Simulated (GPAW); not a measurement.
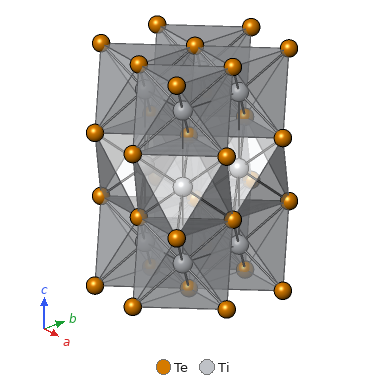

System: TiTe, space group P6_3/mmc (No. 194). The picture shows the conventional cell.

Input of the run:
```
from ase import Atoms
from ase.eos import EquationOfState
from ase.io import Trajectory
from ase.units import GPa
from gpaw import GPAW, PW

atoms = Atoms(['Te', 'Te', 'Ti', 'Ti'],
              cell=[[3.842, 0.0, 0.0],
                    [-1.921, 3.3272696013, 0.0],
                    [0.0, 0.0, 6.403]],
              scaled_positions=[[0.6666666667, 0.3333333333, 0.75],
                                [0.3333333333, 0.6666666667, 0.25],
                                [0.0, 0.0, 0.5],
                                [0.0, 0.0, 0.0]],
              pbc=True)

traj = Trajectory('eos.traj', 'w')
volumes, energies = [], []
for x in [0.94, 0.96, 0.98, 1.0, 1.02, 1.04, 1.06]:
    a = atoms.copy()
    a.set_cell(atoms.cell * x**(1 / 3), scale_atoms=True)
    calc = GPAW(mode=PW(600),
                xc='LDA',
                kpts={'size': (7, 7, 4), 'gamma': True},
                occupations={'name': 'fermi-dirac', 'width': 0.05},
                nbands=34,
                convergence={'density': 1e-05, 'energy': 1e-05},
                maxiter=150,
                txt=f'eos-{x:.2f}.txt')
    a.calc = calc
    energies.append(a.get_potential_energy(force_consistent=True))
    volumes.append(a.get_volume())
    p = -a.get_stress()[:3].mean() / GPa
    calc.write(f'eos-{x:.2f}.gpw')
    traj.write(a)
    print(f'{x:.2f} {volumes[-1]:10.4f} A^3 {energies[-1]:14.6f} eV {p:9.3f} GPa', flush=True)

v0, e0, B = EquationOfState(volumes, energies, eos='birchmurnaghan').fit()
print(f'V0 = {v0:.4f} A^3, E0 = {e0:.6f} eV, B0 = {B / GPa:.2f} GPa')
```

Command:
```bash
OMP_NUM_THREADS=1 python run.py
```

How it was computed, with GPAW 26.7.0: PAW DFT in plane waves, on a grid or in atomic orbitals, no spin polarisation; energies at scaled volumes of the given cell, shape and fractions fixed, counted from the fit's minimum, third-order Birch-Murnaghan fit. Level: LDA.

- k mesh: 7×7×4
- occupations: Fermi–Dirac
- smearing width: 0.05 eV
- potentials: GPAW PAW data sets (gpaw data 1.2.1)
- wave cutoff: 600 eV
- program settings: basis pw

What does the calculation give for the energy and pressure against volume? The volume takes the values 19.24, 19.64, 20.05, 20.46, 20.87, 21.28, 21.69 Å³/atom.

A third-order Birch–Murnaghan fit gives V0 = 20.55 Å³/atom, B0 = 102 GPa and B′ = 4.4. The energy is 30.32 meV/atom at volume 19.24 Å³/atom and 18.31 meV/atom at 21.69 Å³/atom; the lowest computed point is at volume 20.46 Å³/atom (0.13 meV/atom), in a single well. The pressure falls from 7.42 GPa at volume 19.24 Å³/atom to −5.27 GPa at 21.69 Å³/atom, and changes sign near 20.47 Å³/atom.

```tsv
volume (Å³/atom)	energy (meV/atom)	pressure (GPa)
19.24	30.32	7.42
19.64	13.87	4.69
20.05	4.00	2.24
20.46	0.13	0.05
20.87	1.56	-1.92
21.28	7.80	-3.69
21.69	18.31	-5.27
```

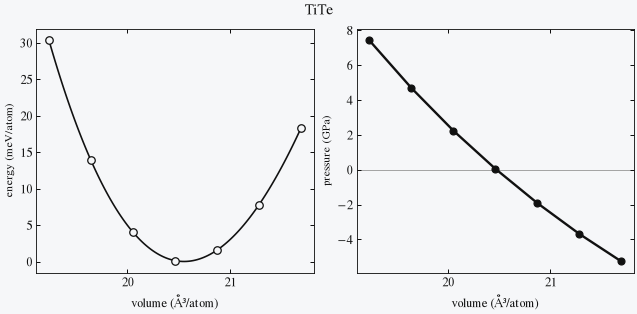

Keep in mind: shape and atomic fractions are frozen while scaling, which makes layered, chain and framework solids too stiff.

Timing: the LDA equation of state behind this (4 atoms in its input) took 5.8 min (wall time) on one thread of Arm Neoverse V2. The host was shared with other jobs.
